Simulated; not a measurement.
**Single-point calculation, with input and output: Al₂₄Ga₈CN₃₁ (part 1 of 2)**

- system: Al₂₄Ga₈CN₃₁ (defect cell, 64 atoms in the cell)
- method: DFT PBE, scalar-relativistic, plane waves, PAW, spin-polarised

The structure derives from a Materials Project entry.

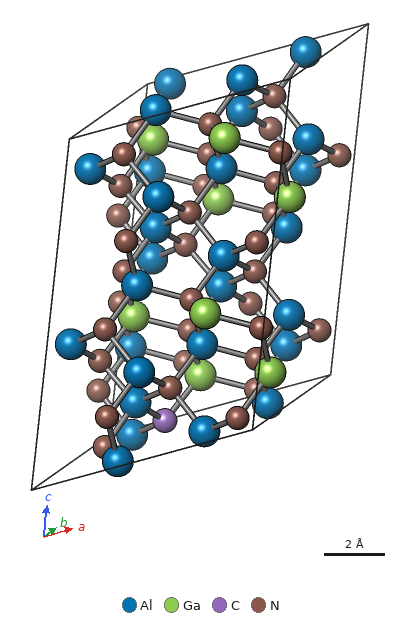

Figure 1. The input geometry (ball-and-stick view of the cell of the calculation, seen slightly off an axis). An atom can appear more than once, as a periodic image.

## Results in brief

| quantity | value |
| --- | --- |
| outcome | converged |
| electrons treated | 335 |
| free energy | −55387.1115 eV |
| Fermi energy | 8.283 eV |
| gap on the k-point mesh | 0.24 eV |
| net moment of the cell | 1.00 μB |
| integrated absolute moment | 1.09 μB |
| largest force (length of the vector) | 0.045 eV/Å |
| hardware | 8 threads of Arm Neoverse V2, 24 GiB of memory available, shared host |
| wall time | 16 s (CPU time 1.9 min) |
| peak memory | 4.5 GiB |

## Remarks

Notes on the run: the state was not tested for a lower one. So coarse a mesh can miss the band edges, so the true gap of this method can be much smaller, or zero. The k-point mesh is coarse for a cell of this size, so the results may not be converged.

## Input
```yaml
crystal:
  lattice:
    - [5.034338, -3.125438, 5.411172]
    - [5.04105, -3.125438, -5.411172]
    - [10.075387, 6.250876, 0.0]
  atoms:
    - { symbol: Al, position: [0.0832922389, 0.9145988188, 0.2499476842] }
    - { symbol: Al, position: [0.5834062031, 0.4144217562, 0.2505368324] }
    - { symbol: Al, position: [0.8337417074, 0.6660258253, 0.5003379315] }
    - { symbol: Al, position: [0.3336488569, 0.1663322084, 0.5000697936] }
    - { symbol: Al, position: [0.5840400156, 0.4167774901, 0.7510259128] }
    - { symbol: Al, position: [0.083075986, 0.9180695474, 0.7492173937] }
    - { symbol: Al, position: [0.3328486194, 0.1646812408, -0.0004311339] }
    - { symbol: Al, position: [0.8337554448, 0.6659641964, 8.83435e-05] }
    - { symbol: Al, position: [0.289126528, 0.4502606657, 0.1297089312] }
    - { symbol: Al, position: [0.7918310842, 0.9596211051, 0.125855057] }
    - { symbol: Al, position: [0.0410956035, 0.2053599024, 0.3764748804] }
    - { symbol: Al, position: [0.5433704052, 0.7068722111, 0.3760402526] }
    - { symbol: Al, position: [0.7936444318, 0.9588377362, 0.6241630128] }
    - { symbol: Al, position: [0.2928656897, 0.4575714154, 0.6258235625] }
    - { symbol: Al, position: [0.5502669104, 0.7128539017, 0.8732083587], spin: 0.01 }
    - { symbol: Al, position: [0.041573209, 0.2111724424, 0.8747420458] }
    - { symbol: Al, position: [0.1590230212, 0.8387975863, -0.0010847019] }
    - { symbol: Al, position: [0.6635942149, 0.3355082832, 0.0010173992] }
    - { symbol: Al, position: [0.9158612208, 0.5842961305, 0.2502961162] }
    - { symbol: Al, position: [0.4156545807, 0.0816180909, 0.2514003198] }
    - { symbol: Al, position: [0.665740399, 0.3345699283, 0.5008293186] }
    - { symbol: Al, position: [0.1659984477, 0.8337679672, 0.5003348658] }
    - { symbol: Al, position: [0.4153105892, 0.0853550586, 0.7508537178] }
    - { symbol: Al, position: [0.9179410983, 0.5855884028, 0.7498604205] }
    - { symbol: Ga, position: [0.4644992831, 0.7911016775, 0.1236118665], spin: 0.02 }
    - { symbol: Ga, position: [0.9562309268, 0.290841388, 0.1254703879] }
    - { symbol: Ga, position: [0.2073723774, 0.540780912, 0.3747908445] }
    - { symbol: Ga, position: [0.7073609663, 0.0410091036, 0.3753621403] }
    - { symbol: Ga, position: [0.9580953857, 0.2926954629, 0.6243929207] }
    - { symbol: Ga, position: [0.4575366026, 0.7926166409, 0.6256360913] }
    - { symbol: Ga, position: [0.709011482, 0.0438871152, 0.8742847515] }
    - { symbol: Ga, position: [0.2079006666, 0.5430640522, 0.8772755914] }
    - { symbol: C, position: [0.354091738, 0.6922215915, 0.0290134893], spin: 0.3 }
    - { symbol: "N", position: [0.8587727742, 0.195716275, 0.0274299867] }
    - { symbol: "N", position: [0.106823039, 0.4407758601, 0.2810778211], spin: 0.01 }
    - { symbol: "N", position: [0.6097048466, 0.9429662183, 0.2784803471] }
    - { symbol: "N", position: [0.8601879867, 0.1947799717, 0.5277454721] }
    - { symbol: "N", position: [0.3609048721, 0.6941208408, 0.5280627665], spin: 0.01 }
    - { symbol: "N", position: [0.6133511013, 0.9487388293, 0.7752175525], spin: 0.01 }
    - { symbol: "N", position: [0.1119183359, 0.4468455711, 0.7775157045] }
    - { symbol: "N", position: [0.9851382883, 0.8231740885, 0.1569355211], spin: 0.01 }
    - { symbol: "N", position: [0.4887167791, 0.3170708471, 0.1580697555], spin: 0.01 }
    - { symbol: "N", position: [0.7391390586, 0.5717181069, 0.406106939] }
    - { symbol: "N", position: [0.2387295517, 0.0709538559, 0.4061134409] }
    - { symbol: "N", position: [0.4895019427, 0.3232949046, 0.6562313461] }
    - { symbol: "N", position: [0.9894444489, 0.8233020699, 0.6548044816] }
    - { symbol: "N", position: [0.2364135477, 0.076009562, 0.9043071144] }
    - { symbol: "N", position: [0.7417922592, 0.5716703203, 0.9049917892], spin: 0.01 }
    - { symbol: "N", position: [0.4521139234, 0.6095672291, 0.2819726341], spin: 0.05 }
    - { symbol: "N", position: [0.9516636196, 0.1091698616, 0.2818238593] }
    - { symbol: "N", position: [0.2026946952, 0.3608966644, 0.53165537] }
    - { symbol: "N", position: [0.7018642846, 0.8602368097, 0.5318630783] }
    - { symbol: "N", position: [0.9525073855, 0.1128945338, 0.7808663816] }
    - { symbol: "N", position: [0.4525116217, 0.6123896833, 0.7830883883], spin: 0.07 }
    - { symbol: "N", position: [0.7057702775, 0.8627702003, 0.0304580589], spin: 0.01 }
    - { symbol: "N", position: [0.2000953385, 0.3570938142, 0.0325020593], spin: 0.02 }
    - { symbol: "N", position: [0.3187245806, 0.9906877493, 0.1554405718], spin: 0.06 }
    - { symbol: "N", position: [0.817801799, 0.4929667286, 0.156138616] }
    - { symbol: "N", position: [0.0687809113, 0.742369068, 0.4059927921] }
    - { symbol: "N", position: [0.5686781243, 0.2425486432, 0.4066683577] }
    - { symbol: "N", position: [0.8188052452, 0.4937980684, 0.6563036767] }
    - { symbol: "N", position: [0.3186355106, 0.9937701871, 0.655951716] }
    - { symbol: "N", position: [0.567466471, 0.2433000152, 0.9065011961] }
    - { symbol: "N", position: [0.0655156629, 0.7444687792, 0.9040623107], spin: 0.01 }
magnetization:
  spin_polarized: true
basis:
  ecutwfc: 420
  fft_grid_basis: typed
kpoints:
  mp_grid: { grid: [2, 2, 1] }
hamiltonian:
  xc: pbe
  pseudopotentials: { kind: paw }
scf:
  occupations: { method: gaussian, width: 0.05 }
  n_extra_bands: 23
output:
  forces: true
  stress: false
  eigenvalues: true
  bader: false
  write_density: false
  volumetric_format: npy
  populations: true
  band_densities:
    - { e_range: [-0.72, -0.11] }
    - { e_range: [0.11, 0.72] }
    - { e_range: [0.09, 0.2] }
  dos:
    e_range: [-30, 8]
    de: 0.02
    method: { smearing: { sigma: 0.03, scheme: gaussian } }
    projected: { site_lists: { Al: [Al], C: [C], Ga: [Ga], "N": ["N"] } }
checkpoint:
  read: start.run
  write: ck
  compress: false
  write_wavefunctions: false
  write_every: 100000
```

Run as:
```bash
dft run input.yaml --threads 8 --pin off --max-ram 16384MiB --backend cpu --events-out ev --progress --plain --runs-dir out
```

## What the program printed
```
Warning: the band count 191 (scf.n_extra_bands) hosts the net moment |M| = 0.6100 μB (N_el = 335) but caps the reachable moment at 2·n_bands − N_el = 47.0000 μB, below the 232 bands that the automatic rule leaves for it — a moment growing past the seed, or the majority channel's smearing tail, pins there with fewer empty majority states than that count leaves; raise or omit scf.n_extra_bands unless the cap is intended
Warning: checkpoint.read: spin seed differs: saved 5dcae12f6b64…, current 8cb414b9f9a3…; the loaded state replaces the seed-built initial guess (but the starting_ns of a DFT+U solve that opens without the state's occupation matrices), so the run may converge into the producing seed's basin, or, where the symmetry group that follows from this deck's starting moments and starting_ns does not hold the saved magnetisation, lose that magnetisation at its first build. Where atoms have moved since the state was saved, this difference can also decide whether moments are moved with them. A self-consistent run of this deck without the state starts from its starting moments and, under a DFT+U term, its starting_ns
scf.n_extra_bands = 23 over 168 filled bands (N_el = 335.0): the run solves 191 bands
Engine: dft, aarch64-unknown-linux-gnu
Pseudopotentials: kind: paw
Pseudopotential: Al, paw, valence charge 3, recommended cutoff 420 eV (normal), Al.paw
Pseudopotential: Ga, paw, valence charge 13, recommended cutoff 420 eV (normal), Ga.paw
Pseudopotential: C, paw, valence charge 4, recommended cutoff 420 eV (normal), C.paw
Pseudopotential: N, paw, valence charge 5, recommended cutoff 420 eV (normal), N.paw
Functional definition: PBE
  parameter kappa = 0.804
  parameter beta = 0.06672455060314922
  exchange = pbe_x(kappa = kappa, mu = beta*pi^2/3)
  correlation = pbe_c(beta = beta)
Crystal: 64 atoms, lattice volume = 681.591 Å³
Basis set: ecut = 420 eV, 13323 PW (Γ), exchange–correlation on 108×108×160 points (8 copies of the dense FFT grid, shifted against one another)
Bands: 191, of which v1, the nominal top of the filled ones, is band 168 counted from 1 (167 counted from 0)
Symmetry: 1 space group operations
Space group: P1 (ITA 1), of the structure as read, at distance tolerance 8.8e-5 Å
Magnetic group: BNS 1.1 (UNI 1), of the structure as read, at distance tolerance 8.8e-5 Å
k-points: 4
Non-local potential: Al, projectors of the file, l = 0: 2, l = 1: 2, l = 2: 1
Non-local potential: Ga, projectors of the file, l = 0: 2, l = 1: 2, l = 2: 3, l = 3: 1
Non-local potential: C, projectors of the file, l = 0: 2, l = 1: 2, l = 2: 1
Non-local potential: N, projectors of the file, l = 0: 2, l = 1: 2, l = 2: 1
PAW form: soft (Blöchl's): semilocal exchange-correlation on the pseudo side does not see the compensation charge
PAW one-centre angular grid: Al, 110 points (default); XC on 64 Gauss nodes
PAW one-centre angular grid: Ga, 590 points (default); XC on 64 Gauss nodes
PAW one-centre angular grid: C, 110 points (default); XC on 64 Gauss nodes
PAW one-centre angular grid: N, 110 points (default); XC on 64 Gauss nodes
Initial density: read from a saved state, or passed on in memory by an earlier SCF of this step, an earlier step, the calling program or the single point that the run made first
Stability of the state it starts from, as read at its close in the collinear treatment: not read negative (Ritz values of 1 − χ₀K, real part plus size of imaginary part, from 0.68 to 0.83, by its mixing steps under no symmetry); its run was given moments
Starting moments: Σ|m| = 0.61 μB on 15 of 64 sites; this step starts from the density that it was given
Initial wavefunctions: pseudopotential atomic-orbital guess
Functional: x = pbe(κ = 0.804, μ = 0.2195149727645171), c = pbe(β = 0.06672455060314922)
iter 1 solved again at ethr=4.88e-8 eV; its pass at ethr=3.10e-3 eV (dr2=1.63e-4 eV) is discarded
SCF iter   1: F=—  HF=-55387.110939 eV  |F-HF|=—  |Δ(HF+E_count)|=         —  Δρ=3.27e-7 (↑2.62e-7 ↓3.27e-7)  dr2=2.08e-9  dr2_m=7.35e-11  M=1.000 μB ∫|m|=1.088 μB  β_m=0.30  ethr=4.88e-8  ⟨swp⟩=3.8  Hψ=10926  notcnv=0
eigensolver tolerance schedule: the retry pair's looser diagonalisation over-reported the residual by 78669.76 of it (diagonalisation noise at an unbounded share of the residual, at the tolerance the schedule requests for it); recorded, not acted on — ethr = c·dr2/N_el stays at c = 1.0e-1
preconditioner: auto → Resta (q_TF=auto, 2.424 Å⁻¹)  ε∞=5.1  [insulator: Δε(μ)=0.237 eV  Ē_g=12.926 eV  σ=0.050 eV  W_gap=1.00  n_scr=170 (ndim 8)  ℏωp=26.0 eV  f_vac=0.000  D(μ)=0.02/eV (n_scr^D=0)  ε∞_Penn≈5.1]
spin=Collinear: Resta preconditioning applied to the charge; magnetization (m = ρ↑ − ρ↓) channel mixes plain (no charge-response kernel on spin).
SCF iter   2: F=—  HF=-55387.111495 eV  |F-HF|=—  |Δ(HF+E_count)|=   5.57e-4  Δρ=2.16e-7 (↑1.51e-7 ↓2.16e-7)  dr2=6.35e-10  dr2_m=5.48e-11  M=1.000 μB ∫|m|=1.088 μB  β_m=0.40  ethr=1.00e-12  ⟨swp⟩=8.1  Hψ=5734  notcnv=0
SCF iter   3: F=-55387.111495 eV  HF=-55387.111495 eV  |F-HF|=1.02e-10  |Δ(HF+E_count)|=  1.16e-10  Δρ=1.42e-7 (↑8.88e-8 ↓1.42e-7)  dr2=2.39e-10  dr2_m=3.04e-11  M=1.000 μB ∫|m|=1.088 μB  ethr=1.00e-12  ⟨swp⟩=1.0  Hψ=3281  notcnv=0
SCF 1 converged in 3 iterations: F = -55387.111495 eV  dr2 = 2.39e-10
  greatest PAW one-centre occupation: 0.995 electrons in one spin orbital (limit 2), on the Ga atom at site 29 (counted from 0), in its partial waves of l = 2
SCF converged after 3 iterations
Magnetization: 1.0000 μB (168.0000 up, 167.0000 down)
Absolute magnetization: 1.0918 μB (∫|ρ↑−ρ↓|, with the PAW one-centre terms)
Spin contamination: 0.0025 ħ² per cell (⟨S²⟩ above its minimum at these occupations)
Per-site moments (μB) at R_I (Å): [(-7.878966399241397e-5, 0.7744048697781207), (0.00011395842053810793, 0.7749262441112678), (0.0001053958091258379, 0.7732474122350754), (0.00010977732756089248, 0.7730364001503346), (0.0008337382684014396, 0.7764483776214343), (7.382031657152538e-5, 0.7733247994529434), (4.505230210832036e-5, 0.7714496465657343), (3.4329941058006114e-5, 0.7724366991299111), (-0.00029814415603846185, 0.7801018901754662), (0.0009136006488465149, 0.7763758818418836), (0.00012347603198354897, 0.7735612197224137), (0.0013515571468972359, 0.7777429542395171), (0.00017856256731311944, 0.7755573706636687), (-2.7786179293157216e-5, 0.7782836874601196), (0.010312613795951522, 0.7757982877869378), (-3.998103760246716e-5, 0.7767320895729818), (-0.00048468020852848406, 0.7845579260731399), (-1.6683118808108208e-5, 0.7806471837724724), (2.4824410208639214e-5, 0.7802846572209196), (0.0017097013695790036, 0.7766085919116399), (4.793076719621876e-5, 0.7792409587386272), (7.482985175587937e-5, 0.781261935632576), (0.00017999409647609575, 0.7813104761295846), (0.00030934505050330004, 0.7772474352339112), (0.021360681886066386, 0.7916600490920799), (0.000411436514710373, 0.7953863483248923), (-8.3330278934594e-5, 0.7984745157136467), (0.00016106726297887523, 0.797884271735243), (8.1865284821867e-5, 0.7963193424856393), (0.0015958386419879678, 0.798106545134145), (0.00012852845460559456, 0.7963680039861333), (0.0003782976764297407, 0.7996343453053472), (0.29912377691211245, 0.7953414904445096), (0.0029776055527697, 0.7789109364951328), (0.006347067934601139, 0.7735612197224137), (0.0014438809041524899, 0.7766085919116399), (0.0015156935305210692, 0.776398585650311), (0.014503129310198063, 0.7801735728979874), (0.005598588492170529, 0.7755573706636687), (0.0009169418559295237, 0.7772474352339112), (0.012277798943065785, 0.7763758818418836), (0.005563543695735301, 0.7766452851356088), (0.004241515340667796, 0.779963777766406), (0.004822751257434785, 0.7819201895195531), (0.004757765253101848, 0.7815793914760034), (0.0013849240965184688, 0.781371794376283), (0.0025904442796149626, 0.7767320895729818), (0.009790218088712839, 0.7795005816185223), (0.04906147778048341, 0.7749262441112678), (0.0023875312837748374, 0.7744048697781207), (0.0011116704953174855, 0.7730364001503346), (0.002322385434449164, 0.7732474122350754), (0.0002751731354413884, 0.7733247994529434), (0.06581873432453059, 0.7774539862223818), (0.011111410219197544, 0.7735743314740635), (0.021205829980651427, 0.7714496465657343), (0.0625973013682416, 0.7795039811946478), (0.001058728526239209, 0.7781666022433358), (0.001582901324024957, 0.7779903989988016), (0.0005851499362094022, 0.7776378027933966), (0.0018223836336688213, 0.7774378787898109), (0.0037352397419926713, 0.7775574542606282), (0.0004719156865192441, 0.7764483776214343), (0.009224607994640399, 0.7724366991299111)]
Free energy (F): -55387.111495 eV
Harris-Foulkes:  -55387.111495 eV  (|F-HF|=1.02e-10)
Internal energy: -55387.111470 eV  (E = F + TS)
E sigma→0 (E₀):  -55387.111483 eV
Entropy (-TS):   -0.000026 eV (-0.000 meV/atom)
Fermi energy:    8.282691 eV
--- Per-component energies (eV) ---
  E_band       = 232.505424
  E_kinetic    = 5770.276133
  E_local      = -25178.754541  (includes V_loc(G=0)·N_el)
  E_nonlocal   = 5110.334280
  E_hartree    = 11113.565710
  E_xc         = -3465.044394
  E_vxc        = -3650.806258  (∫ρ·V_xc dr)
  E_paw        = -31219.618751  (= ΣΔE_a)
  E_vpaw       = -4045.677467  (= ΣTr[D̂ρ^β])
  E_aug_tail   = 0.002387  (compensation charges beyond the density's cutoff)
  E_ewald      = -17517.872294
  E_smearing   = -0.000026  (= −TS)
  E_closure    = -0.000000  (closes the sum)
  Σ components = -55387.111495   (vs F -55387.111495, Δ=0.00e0)
```
